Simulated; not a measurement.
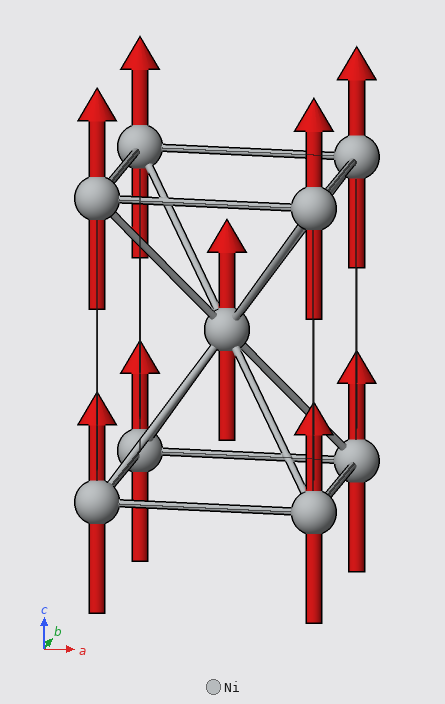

This ball-and-stick model is shown slightly off an axis. The lines enclose the simulation cell; boundary atoms appear with their images. Arrows are the site magnetic moments above 0.25 μB; longer means larger, and red and blue are up and down (without spin-orbit coupling the axis itself is arbitrary).

This is the state reached for Ni. Calculation details: DFT, r2SCANh, plane waves (500 eV) with PAW, scalar-relativistic; a 7×7×5 mesh of k-points, Fermi-Dirac smearing of 0.1 eV, collinear spins.

Characterise the magnetic order.

Answer. Ferromagnetic (within this cell). Site moments: 2 Ni +0.9 μB. The net spin moment of the whole cell is 1.7 μB.

Origin of the cell: a structure as deposited in the Crystallography Open Database. Earlier steps of the study may have refined or changed the cell and positions. A calculation with the program used it as input.

Run time: the run behind this (2 atoms in its input) took 16 s on 4 threads (processor not recorded). The program was a development build.
